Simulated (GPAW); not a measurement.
# Energy-loss spectra of SnTe3 at finite momentum

Wanted: the plasmon energy of SnTe3 and how it moves with q.

Calculated with GPAW 26.7.0; DFT, revPBE, plane-wave PAW (GPAW data sets), scalar-relativistic, RPA, finite momentum transfer.

### Step 1. The structure

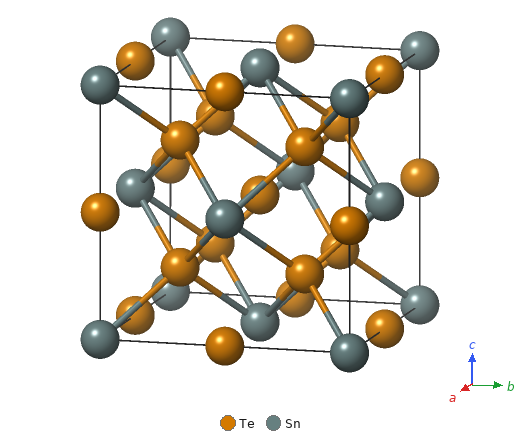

The starting structure, seen slightly off an axis (tellurium orange, tin teal). This picture shows the conventional cell, with its axes. Some periodic images of atoms are drawn too.

### Step 2. Ground state

The self-consistent density comes first; it also tells whether there is a gap, which decides the occupations and the need for a Drude term.

This step: DFT, revPBE, plane-wave PAW (GPAW data sets), scalar-relativistic, ground state (GPAW 26.7.0).

gs.py

```python
from ase import Atoms
from ase.dft.bandgap import bandgap
from gpaw import GPAW, PW, FermiDirac

atoms = Atoms(['Te', 'Te', 'Te', 'Sn'],
              cell=[[0.000000000000, 3.861219000000, 3.861219000000],
                    [3.861219000000, 0.000000000000, 3.861219000000],
                    [3.861219000000, 3.861219000000, 0.000000000000]],
              scaled_positions=[[0.500000000000, 0.500000000000, 0.500000000000],
                                [0.750000000000, 0.750000000000, 0.750000000000],
                                [0.250000000000, 0.250000000000, 0.250000000000],
                                [0.000000000000, 0.000000000000, 0.000000000000]],
              pbc=[True, True, True])
atoms.calc = GPAW(mode=PW(500), xc='revPBE', kpts={'size': (5, 5, 5), 'gamma': True},
                  occupations=FermiDirac(0.05), maxiter=150, txt='gs.txt')
print('energy (eV)', atoms.get_potential_energy())
print('Fermi level (eV)', atoms.calc.get_fermi_level())
print('valence electrons', atoms.calc.get_number_of_electrons())
print('gap (eV)', bandgap(atoms.calc, output=None)[0])
print('direct gap (eV)', bandgap(atoms.calc, direct=True, output=None)[0])
atoms.calc.write('gs.gpw')
```

Run with:

```console
> OMP_NUM_THREADS=1 python gs.py
```

Numbers of over 12 decimals in the logs are rounded to 6 here.

What it wrote:

```text
__  _  _
 | _ |_)|_||  |
 |__||  | ||/\| - 26.7.0

Versions:
  Python: 3.12.14
  ASE:    3.29.0
  Numpy:  2.5.5
  Scipy:  1.18.1
  Libxc:  7.0.0

Input parameters:
  mode=PW(ecut=500.0),
  kpts=MonkhorstPack(size=(5, 5, 5), gamma=True),
  maxiter=150,
  occupations=Occupations(name='fermi-dirac', width=0.05, fixmagmom=False),
  xc=XC(name='revPBE')

Diagonalizing LCAO Hamiltonian
Converting LCAO to pw mode

[...]
| band index |      eig [eV] | occ [0-2] |
|          0 |       -14.304 |     2.000 |
|        ... |               |           |
|         10 |         4.080 |     2.000 |
|         11 |         4.080 |     2.000 |
[...]
|         19 |        11.492 |     0.000 |
|         20 |        11.492 |     0.000 |

No gap
No difference between direct/indirect transitions

--- standard output ---
energy (eV) -11.552420
Fermi level (eV) 7.200511
valence electrons 32.0
gap (eV) 0.0
direct gap (eV) 0.0
[key lines of the parts left out:]
Converged in 8 steps
Free energy:     -11.574551
dipole moment: (-26.106030, -26.106030, -26.106030)  # |e|*Ang
```

Wall time 12 s (1 thread of Arm Neoverse V2, shared host); peak memory 0.17 GiB.

Numbers from this step:

* energy: -11.55 eV
* Fermi energy: 7.201 eV
* electrons: 32

There are states at the Fermi level within the smearing, so the occupations stay smeared.

### Step 3. Bands for the response

The response needs many more empty bands than the density does.

This step: DFT, revPBE, plane-wave PAW (GPAW data sets), scalar-relativistic, bands at fixed density (GPAW 26.7.0).

nscf.py

```python
from ase.dft.bandgap import bandgap
from gpaw import GPAW, FermiDirac

calc = GPAW('gs.gpw').fixed_density(kpts={'size': (8, 8, 8), 'gamma': True}, nbands=76, convergence={'bands': 70},
                                    occupations=FermiDirac(0.05), txt='nscf.txt')
print('gap (eV)', bandgap(calc, output=None)[0])
print('direct gap (eV)', bandgap(calc, direct=True, output=None)[0])
print('top band over the Fermi level (eV)', min(calc.get_eigenvalues(kpt=k)[69] for k in range(len(calc.get_ibz_k_points()))) - calc.get_fermi_level())
calc.write('full.gpw', mode='all')
```

Run with:

```console
> OMP_NUM_THREADS=1 python nscf.py
```

What it wrote:

```text
Diagonalizing LCAO Hamiltonian
Converting LCAO to pw mode
convergence criteria:
- Maximum integral of absolute [eigenst]ate change: 4e-08 eV^2 / valence electron
maximum number of iterations: 150

SCF iterations
|iter     |      energy | eigst |  dens |
|iter:   1||             | +3.73 |       |
|iter:   2||             | +2.51 |       |
|iter:   3||             | +1.61 |       |
[...]
|iter:  21||             | -6.73 |       |
|iter:  22||             | -7.10 |       |
|iter:  23||             | -7.46c|       |
SCF steps: 23
  __  _  _
 | _ |_)|_||  |
 |__||  | ||/\| - 26.7.0

Versions:
  Python: 3.12.14
  ASE:    3.29.0
  Numpy:  2.5.5
  Scipy:  1.18.1
  Libxc:  7.0.0

Input parameters:
  mode=PW(ecut=500.0),
  convergence={'bands': 70},
  gpts=array([30, 30, 30]),
  kpts=MonkhorstPack(size=(8, 8, 8), gamma=True),
  maxiter=150,
  nbands=76,
  occupations=Occupations(name='fermi-dirac', width=0.05, fixmagmom=False),
  parallel={},
  xc=XC(name='revPBE')

--- standard output ---
gap (eV) 0.0
direct gap (eV) 0.0
top band over the Fermi level (eV) 27.144032
```

Elapsed: 4.7 min, on 1 thread; peak memory 0.3 GiB.

### Step 4. Loss at finite momentum

At finite momentum transfer the loss function −Im 1/ε shows plasmons and single-particle transitions.

This step: DFT, revPBE, plane-wave PAW (GPAW data sets), scalar-relativistic, RPA, finite momentum transfer (GPAW 26.7.0).

eels.py

```python
import numpy as np
from gpaw.response.df import DielectricFunction

df = DielectricFunction('full.gpw', frequencies={'type': 'nonlinear', 'domega0': 0.03, 'omega2': 8},
                        ecut=80,
                        eta=0.15,
                        nbands=70,
                        txt='df.txt')
for i, q_c in enumerate([[0.1250000000, 0.1250000000, 0.0000000000], [0.2500000000, 0.2500000000, 0.0000000000], [0.3750000000, 0.3750000000, 0.0000000000], [0.5000000000, 0.5000000000, 0.0000000000]]):
    df.get_eels_spectrum(xc='RPA', q_c=np.array(q_c), filename=f'eels_{i}.csv')
```

Run with:

```console
> OMP_NUM_THREADS=1 python eels.py
```

What it wrote:

```text
Using integrator: PointIntegrator
NonLinearFrequencyDescriptor(from 0.000 to 53.065 eV, 473 points)
Nonperiodic BCs:  [False False False]
Using integrator: PointIntegrator
NonLinearFrequencyDescriptor(from 0.000 to 53.065 eV, 473 points)
Nonperiodic BCs:  [False False False]
Using integrator: PointIntegrator

Calculating chi0 body with:
    Ground state adapter containing:
    Number of spins: 1
    Number of kpoints: 512
    Number of irreducible kpoints: 29
    Number of completely occupied states: 13
    Number of partially occupied states: 18

    Linear response parametrization:
    q_c: [0.125, 0.125, 0.0]
    Number of frequency points: 473
    Planewave cutoff: 80.0
    Number of bands: 70
    Number of planewaves: 173
    Broadening (eta): 0.15

Integrating chi0 body.

Symmetries of q_c:
    Direct symmetries (Uq -> q): 8
    Indirect symmetries (TUq -> q): 0
In total 8 allowed symmetries.

100 groups of equivalent kpoints. 80.46875% reduction.

Integral kind: spectral function
```

Run time: 3.4 min. Hardware: 1 thread; peak memory 1 GiB.

Numbers from this step:

| Quantity | Value |
| --- | --- |
| centre of weight of the strongest loss peak in the window | 17.40 eV |

The loss function −Im 1/ε(q,E) has structure finer than the step of the table below, so its rows give means over 2.5 eV, whole bins alone (the curve runs from 0 to 27.1 eV). Peaks (eV: height): q = 0.20 Å⁻¹ 17.61: 3.19; q = 0.41 Å⁻¹ 18.27: 3.04; q = 0.61 Å⁻¹ 18.16: 2.94; q = 0.81 Å⁻¹ 19.21: 2.39, 25.29: 1.14.

The momentum lies along (0.00, 0.00, 1.00); shown as far as the bands summed reach, 27 eV; sum at mesh points, not converged in k. Loss function −Im 1/ε(q,E) against energy loss; means over each step:

```csv
energy loss (eV),q = 0.20 Å⁻¹,q = 0.41 Å⁻¹,q = 0.61 Å⁻¹,q = 0.81 Å⁻¹
2.5,0.0352,0.0355,0.0370,0.0374
5.0,0.118,0.0983,0.103,0.112
7.5,0.255,0.335,0.359,0.338
10.0,0.417,0.344,0.330,0.321
12.5,0.887,0.682,0.472,0.431
15.0,1.70,1.44,1.05,0.698
17.5,2.81,2.72,2.35,1.50
20.0,1.39,1.60,1.92,2.20
22.5,0.732,0.824,1.02,1.40
25.0,0.699,0.714,0.761,0.860
```

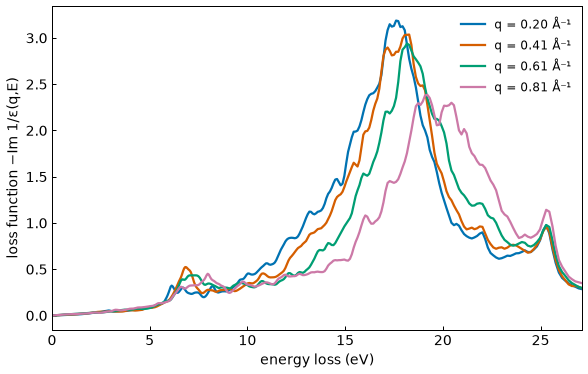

Loss function −Im 1/ε(q,E) against energy loss.

### Step 5. Loss with ALDA

ALDA on top of RPA lets exchange and correlation respond too.

This step: DFT, revPBE, plane-wave PAW (GPAW data sets), scalar-relativistic, linear-response TDDFT with the ALDA kernel, finite momentum transfer (GPAW 26.7.0).

eels.py

```python
import numpy as np
from gpaw.response.df import DielectricFunction

df = DielectricFunction('full.gpw', frequencies={'type': 'nonlinear', 'domega0': 0.03, 'omega2': 8},
                        ecut=80,
                        eta=0.15,
                        nbands=70,
                        txt='df.txt')
for i, q_c in enumerate([[0.0000000000, 0.2500000000, 0.0000000000], [0.0000000000, 0.5000000000, 0.0000000000]]):
    df.get_eels_spectrum(xc='ALDA', q_c=np.array(q_c), filename=f'eels_{i}.csv')
```

Run with:

```console
> OMP_NUM_THREADS=1 python eels.py
```

What it wrote:

```text
Using integrator: PointIntegrator
NonLinearFrequencyDescriptor(from 0.000 to 53.065 eV, 473 points)
Nonperiodic BCs:  [False False False]
Using integrator: PointIntegrator
NonLinearFrequencyDescriptor(from 0.000 to 53.065 eV, 473 points)
Nonperiodic BCs:  [False False False]
Using integrator: PointIntegrator

Calculating chi0 body with:
    Ground state adapter containing:
    Number of spins: 1
    Number of kpoints: 512
    Number of irreducible kpoints: 29
    Number of completely occupied states: 13
    Number of partially occupied states: 18

    Linear response parametrization:
    q_c: [0.0, 0.25, 0.0]
    Number of frequency points: 473
    Planewave cutoff: 80.0
    Number of bands: 70
    Number of planewaves: 187
    Broadening (eta): 0.15

Integrating chi0 body.

Symmetries of q_c:
    Direct symmetries (Uq -> q): 6
    Indirect symmetries (TUq -> q): 0
In total 6 allowed symmetries.

120 groups of equivalent kpoints. 76.5625% reduction.

Integral kind: spectral function
```

Elapsed: 2.1 min, on 1 thread; peak memory 2.1 GiB.

Read-outs, printed or worked out from the files:

- centre of weight of the strongest loss peak in the window: 17.55 eV

The loss function −Im 1/ε(q,E) has structure finer than the step of the table below, so its rows give means over 2.5 eV, whole bins alone (the curve runs from 0 to 27.1 eV). Peaks (eV: height): q = 0.35 Å⁻¹ 17.72: 3.48; q = 0.70 Å⁻¹ 18.74: 2.93, 25.29: 1.07.

The momentum lies along (0.58, -0.58, 0.58); shown as far as the bands summed reach, 27 eV; sum at mesh points, not converged in k. The loss function −Im 1/ε(q,E) by energy loss; means over each step:

```csv
energy loss (eV),q = 0.35 Å⁻¹,q = 0.70 Å⁻¹
2.5,0.0490,0.0663
5.0,0.122,0.165
7.5,0.217,0.258
10.0,0.347,0.262
12.5,0.693,0.372
15.0,1.52,0.815
17.5,3.04,2.38
20.0,1.51,2.29
22.5,0.833,1.04
25.0,0.675,0.736
```

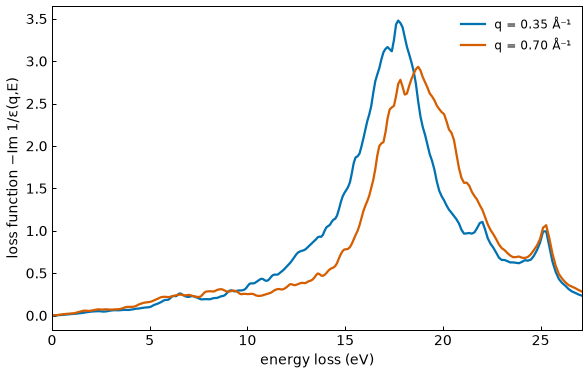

Loss function −Im 1/ε(q,E) against energy loss.

### Step 6. Summary of results

* centre of weight of the strongest loss peak in the window (loss at finite momentum, q = 0.20 per Å): 17.4 eV
* centre of weight of the strongest loss peak in the window (loss with ALDA, q = 0.35 per Å): 17.5 eV

In words: At q = 0.20 Å⁻¹ the loss function has distinct maxima near 17.7 eV and 25.3 eV. Loss at finite momentum: the centre of weight of the main loss peak, taken over the points above half height, moves from 17.4 eV at q = 0.20 Å⁻¹ to 19.9 eV at 0.81 Å⁻¹. Heights and fine structure depend on the k-mesh and the broadening typed. Spin-orbit coupling is left out although heavy atoms are present. The window ends at 27 eV, and stronger loss can lie above it. 

[Machine, clock and banner lines and Python warnings are left out of the logs.]

[Logs are printed without paths, hosts, clocks, repeated set-up lines and the standing remarks that a program may print on its own settings, such as how far it seeks lower states.]

[Hosts, paths, dates, database ids (printed as entryN), source tags and the programs' standing remarks are cut or masked in the printed files.]
